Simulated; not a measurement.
Single-point calculation, with input and output: Al₂O₃ (charge +0.5)

- system: Al₂O₃ (R-3c, 10 atoms in the cell, total charge +0.5)
- method: DFT r2SCAN, scalar-relativistic, plane waves, PAW, no spin polarisation

The structure derives from an entry of the Crystallography Open Database.

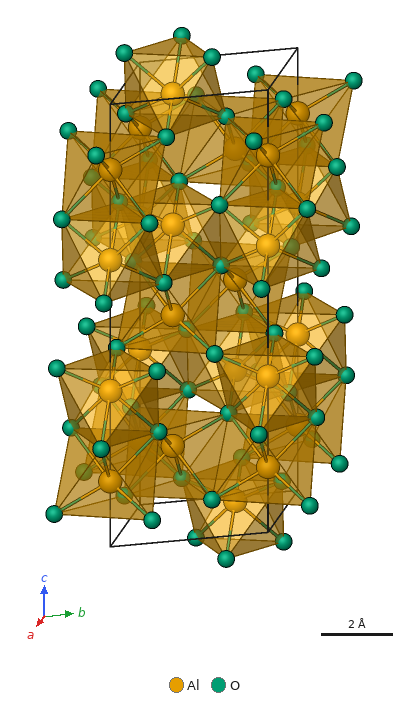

Figure 1. The structure as given in the input (polyhedral view of the cell 3 times as large as that of the calculation, set on its symmetry axes, seen slightly off an axis; polyhedra are completed across the faces of the cell).

Input
```yaml
crystal:
  lattice:
    - [-2.38025, 4.1227139347, 0.0]
    - [-4.7605, 0.0, 0.0]
    - [-2.38025, 1.3742379782, 4.3318666667]
  atoms:
    - { symbol: Al, position: [0.64784, 0.64784, 0.05648] }
    - { symbol: Al, position: [0.85216, 0.85216, 0.44352] }
    - { symbol: Al, position: [0.35216, 0.35216, 0.94352] }
    - { symbol: Al, position: [0.14784, 0.14784, 0.55648] }
    - { symbol: O, position: [0.75, 0.44332, 0.75] }
    - { symbol: O, position: [0.05668, 0.75, 0.75] }
    - { symbol: O, position: [0.44332, 0.05668, 0.75] }
    - { symbol: O, position: [0.25, 0.55668, 0.25] }
    - { symbol: O, position: [0.94332, 0.25, 0.25] }
    - { symbol: O, position: [0.55668, 0.94332, 0.25] }
total_charge: 0.5
basis:
  ecutwfc: 500
  fft_grid_basis: typed
kpoints:
  mp_grid: { grid: [6, 6, 6] }
hamiltonian:
  xc: r2scan
  pseudopotentials: { kind: paw }
scf:
  occupations: { method: gaussian, width: 0.05 }
output:
  forces: true
  stress: true
  eigenvalues: true
  bader: true
  write_density: true
  volumetric_format: npy
```

Hardware: 2 threads of Intel Xeon @ 2.50GHz (Skylake/Cascade Lake), 64 GiB of memory available, shared host.

Launched with:
```bash
dft run input.yaml --threads 2 --pin off --max-ram 4096MiB --backend cpu --events-out ev --progress --plain --runs-dir out
```

What the program printed
```
Engine: dft, x86_64-unknown-linux-gnu
Pseudopotentials: kind: paw
Pseudopotential: Al, paw, valence charge 3, recommended cutoff 500 eV (meta_gga), Al.paw
Pseudopotential: O, paw, valence charge 6, recommended cutoff 500 eV (meta_gga), O.paw
Functional definition: r2SCAN
  parameter k0 = 0.174
  parameter k1 = 0.065
  parameter a1 = 4.9479
  exchange = r2scan_x(k0 = k0, k1 = k1, a1 = a1)
  correlation = r2scan_c
Crystal: 10 atoms, lattice volume = 85.018 Å³
Basis set: ecut = 500 eV, 2169 PW (Γ), exchange–correlation on 144×144×160 points (64 copies of the dense FFT grid, shifted against one another)
Bands: 34, of which v1, the nominal top of the filled ones, is band 24 counted from 1 (23 counted from 0)
Symmetry: 12 space group operations
Space group: R-3c (ITA 167), of the structure as read, at distance tolerance 4.4e-5 Å
k-points: 32 of 216
Non-local potential: Al, projectors of the file, l = 0: 2, l = 1: 2, l = 2: 1
Non-local potential: O, projectors of the file, l = 0: 2, l = 1: 2, l = 2: 1
PAW form: soft (Blöchl's): semilocal exchange-correlation on the pseudo side does not see the compensation charge
PAW frozen core: Al, regenerated for the run's functional (the file was generated under x = pbe(κ = 0.804, μ = 0.2195149727645171), c = pbe(β = 0.06672455060314922))
PAW frozen core: O, regenerated for the run's functional (the file was generated under x = pbe(κ = 0.804, μ = 0.2195149727645171), c = pbe(β = 0.06672455060314922))
PAW one-centre angular grid: Al, 302 points (default); XC on 160 Gauss nodes
PAW one-centre angular grid: O, 302 points (default); XC on 160 Gauss nodes
Initial density: superposition of atomic densities (neutral atoms scaled as one to the charged cell's electrons: chi_scale 0, normalization atom), corrected by the library's trained network
Initial wavefunctions: pseudopotential atomic-orbital guess
Functional: x = r2scan, c = r2scan; τ floored in thin density (d = 2e-4 eV/Å³)
SCF iter   1: F=—  HF=-5593.829118 eV  |F-HF|=—  |Δ(HF+E_count)|=         —  Δρ=2.19e-2  dr2=3.46e-1  dr2_τ=6.49e-1  ethr=1.77e-3  ⟨swp⟩=8.1  Hψ=6038  notcnv=0  defer=21
preconditioner: auto → Kerker (q_TF=auto, 2.476 Å⁻¹)  [metal: Δε(μ)=0.036 eV  Ē_g=19.035 eV  σ=0.050 eV  W_gap=0.38  n_scr=20 (ndim 8)  ℏωp=27.8 eV  f_vac=0.000  D(μ)=5.66/eV (n_scr^D=58)]
SCF iter   2: F=—  HF=-5594.220760 eV  |F-HF|=—  |Δ(HF+E_count)|=   3.92e-1  Δρ=8.77e-3  dr2=5.99e-2  dr2_τ=4.95e-3  ethr=7.28e-4  ⟨swp⟩=2.3  Hψ=2209  notcnv=0  defer=122
SCF iter   3: F=—  HF=-5594.215331 eV  |F-HF|=—  |Δ(HF+E_count)|=   5.43e-3  Δρ=2.91e-3  dr2=3.33e-3  dr2_τ=4.10e-4  ethr=1.26e-4  ⟨swp⟩=2.0  Hψ=1741  notcnv=0  defer=122
SCF iter   4: F=—  HF=-5594.215133 eV  |F-HF|=—  |Δ(HF+E_count)|=   1.98e-4  Δρ=6.46e-4  dr2=3.99e-4  dr2_τ=1.31e-5  ethr=7.00e-6  ⟨swp⟩=2.0  Hψ=1673  notcnv=0  defer=122
SCF iter   5: F=—  HF=-5594.215041 eV  |F-HF|=—  |Δ(HF+E_count)|=   9.20e-5  Δρ=2.08e-4  dr2=2.88e-5  dr2_τ=2.18e-6  ethr=8.41e-7  ⟨swp⟩=2.2  Hψ=1594  notcnv=0  defer=122
SCF iter   6: F=—  HF=-5594.215035 eV  |F-HF|=—  |Δ(HF+E_count)|=   6.04e-6  Δρ=3.88e-5  dr2=1.29e-6  dr2_τ=4.29e-8  ethr=6.06e-8  ⟨swp⟩=2.0  Hψ=1513  notcnv=0  defer=122
SCF iter   7: F=-5594.215034 eV  HF=-5594.215034 eV  |F-HF|=6.17e-9  |Δ(HF+E_count)|=   2.02e-7  Δρ=4.77e-6  dr2=2.78e-8  dr2_τ=7.78e-10  ethr=2.11e-10  ⟨swp⟩=10.5  Hψ=5860  notcnv=0
SCF 1 converged in 7 iterations: F = -5594.215034 eV  dr2 = 2.78e-8
  greatest PAW one-centre occupation: 0.867 electrons in one spin orbital (limit 2), on the O atom at site 9 (counted from 0), in its partial waves of l = 0
```

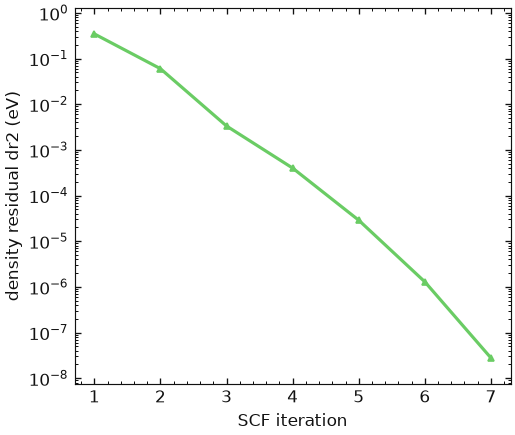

Figure 2. Convergence of the self-consistent field: density residual dr2 against the SCF iteration. The residual falls at every step.

```
SCF converged after 7 iterations
Free energy (F): -5594.215034 eV
Harris-Foulkes:  -5594.215034 eV  (|F-HF|=6.17e-9)
Internal energy: -5594.207833 eV  (E = F + TS)
E sigma→0 (E₀):  -5594.211434 eV
Entropy (-TS):   -0.007201 eV (-0.720 meV/atom)
Fermi energy:    7.043820 eV
--- Per-component energies (eV) ---
  E_band       = 26.281963
  E_kinetic    = 1182.202932
  E_local      = -1979.592319  (includes V_loc(G=0)·N_el)
  E_nonlocal   = 317.357402
  E_hartree    = 734.514856
  E_xc         = -595.367651
  E_vxc        = -770.621816  (∫ρ·V_xc dr)
  E_paw        = -2855.166550  (= ΣΔE_a)
  E_vpaw       = -239.033286  (= ΣTr[D̂ρ^β])
  E_aug_tail   = 0.006143  (compensation charges beyond the density's cutoff)
  E_vtau       = 46.927906  (kinetic-family band-sum trace: ∫τ·v_τ [+ j·A + Jᵃ·Aᵃ] dr)
  E_ewald      = -2397.730569
  E_core_change = -0.432078  (= ΣΔE_core)
  E_smearing   = -0.007201  (= −TS)
  E_closure    = -0.000000  (closes the sum)
  E_deformation_potential = 9.356453  (in the stress; not in F)
  Σ components = -5594.215034   (vs F -5594.215034, Δ=0.00e0)
--- Forces (eV/Å), atoms counted from 1 ---
  atom   1  Al     0.00000000    -0.00000000     0.04274457
  atom   2  Al     0.00000000     0.00000000    -0.04274457
  atom   3  Al    -0.00000000     0.00000000    -0.04274457
  atom   4  Al    -0.00000000    -0.00000000     0.04274457
  atom   5  O      0.01723625    -0.00000000     0.00000000
  atom   6  O     -0.00861813     0.01492703     0.00000000
  atom   7  O     -0.00861813    -0.01492703    -0.00000000
  atom   8  O     -0.01723625     0.00000000     0.00000000
  atom   9  O      0.00861813    -0.01492703    -0.00000000
  atom  10  O      0.00861813     0.01492703     0.00000000
  max |Σ_I F_I| component: 5.20e-18 eV/Å
--- Stress (GPa, compression-positive) ---
        5.909565      -0.000000       0.000000
       -0.000000       5.909565       0.000000
        0.000000       0.000000       5.201429
  P = ⅓ Tr σ = 5.6735 GPa (56.735 kbar)
--- Band table (eV; the first three rows and the last of 32) ---
  k-point 0: bands = ["-12.9238", "-10.6781", "-10.4123", "-10.4123", "-10.1121", "-10.1121", "0.3775", "1.3778", "1.6933", "1.6933", "2.8034", "2.9192", "2.9192", "3.9417", "4.3344", "5.7695", "5.7695", "5.8942", "5.8942", "6.7026", "6.7026", "7.1609", "7.1609", "7.2161", "14.4792", "17.5360", "19.3020", "19.9860", "19.9860", "20.0539", "20.8123", "20.8595", "20.8595", "22.1445"]
  k-point 1: bands = ["-12.8047", "-10.8751", "-10.3964", "-10.3964", "-10.1363", "-10.1363", "0.7547", "1.3958", "1.8000", "1.8000", "2.5479", "3.1315", "3.1315", "4.1098", "4.4421", "5.2026", "5.2026", "6.0429", "6.0429", "6.6736", "6.7071", "6.7071", "7.1379", "7.1379", "14.9607", "17.5691", "19.1638", "20.0465", "20.1312", "20.1312", "20.9003", "21.0344", "21.0344", "21.9574"]
  k-point 2: bands = ["-12.4629", "-11.3654", "-10.3499", "-10.3499", "-10.1995", "-10.1995", "1.4239", "1.8387", "2.0787", "2.1693", "2.1693", "3.3455", "3.3455", "4.2798", "4.5158", "4.7212", "4.7212", "5.6108", "5.8398", "5.8398", "6.6914", "6.6914", "7.0105", "7.0105", "15.9945", "17.4983", "19.1674", "19.9603", "20.6527", "20.6527", "20.9450", "21.2573", "21.2573", "21.4101"]
  k-point 31: bands = ["-11.5840", "-11.5840", "-10.7988", "-10.7988", "-10.2116", "-10.2116", "1.4165", "1.4165", "2.0049", "2.0049", "3.2276", "3.2276", "3.6110", "3.6110", "5.1808", "5.1808", "5.5799", "5.5799", "5.9692", "5.9692", "6.3588", "6.3588", "6.8475", "6.8475", "17.7720", "17.7720", "18.4187", "18.4187", "18.9720", "18.9720", "20.6830", "20.6830", "21.6356", "21.6356"]
--- Bader charges: 10 sites ---
  site symbol  charge [e]  shift [e]
     0     Al      2.5967     0.0019
     1     Al      2.5967     0.0019
     2     Al      2.5967     0.0019
     3     Al      2.5967     0.0019
     4      O     -1.6478     0.0013
     5      O     -1.6478     0.0013
     6      O     -1.6478     0.0013
     7      O     -1.6478     0.0013
     8      O     -1.6478     0.0013
     9      O     -1.6478     0.0013
  estimated error of the sums over rays = 2.0e-4 e
```

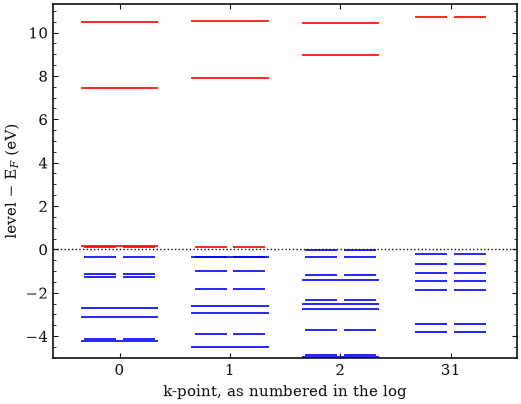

Figure 3. Kohn–Sham levels near the Fermi level (dotted) at the few k-points that the log prints; levels within 0.02 eV of each other stand side by side. The system is metallic on the full mesh.

Summary

- outcome: converged
- space group (tolerance 0.01 Å): R-3c (167)
- electrons treated: 47.500
- free energy: −5594.2150 eV
- Fermi energy: 7.044 eV
- gap on the k-point mesh: none (metallic)
- pressure: 5.67 GPa
- largest force (length of the vector): 0.043 eV/Å
- wall time: 90 s (CPU time 3 min)
- peak memory: 0.67 GiB
